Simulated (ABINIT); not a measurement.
# Electron bands of MgO

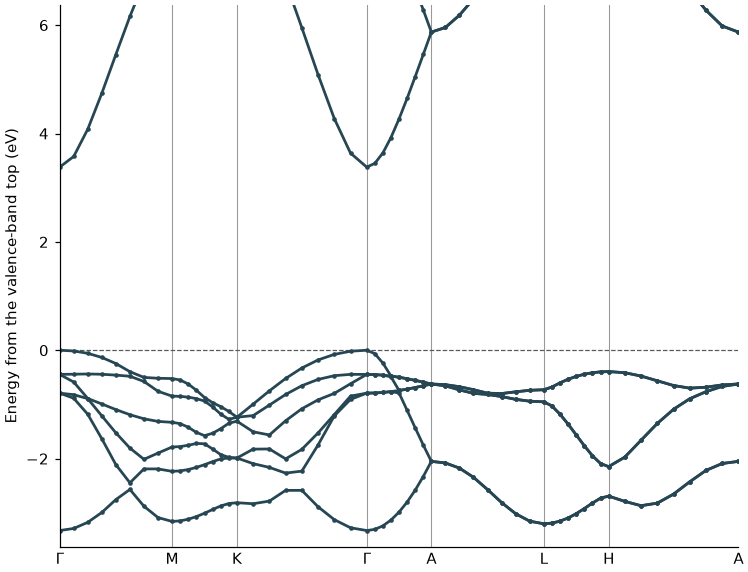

MgO (space group P6₃mc, No. 186), a = 3.308 Å and c = 4.983 Å. These bands were computed with LDA in ABINIT (a plane-wave cutoff of 1034 eV). Dots are the computed points. Zero is the top of the valence band.

Both band edges lie at Γ on this path. The smallest gap on the path, 3.38 eV, is a vertical one to within 0.01 eV. The uppermost set of filled bands, six in number, spans 3.3 eV on these lines. Gaps from LDA tend to fall short of measured ones, often by a third or more. This is not the usual form of MgO, which has the space group Fm3̄m.

Wall times in the study that this comes from, which may hold more runs than are used here (ABINIT, LDA, MgO, 4 atoms, cutoff 38 Ha), all on 4 MPI ranks of Arm Neoverse V1, shared host:

| run | k-mesh | wall time |
| --- | --- | --- |
| SCF | 6×6×4 | 18 s |
| bands | – | 21 s |

Each time is that of one step. Some steps read the files of earlier runs, which need not all be listed here.
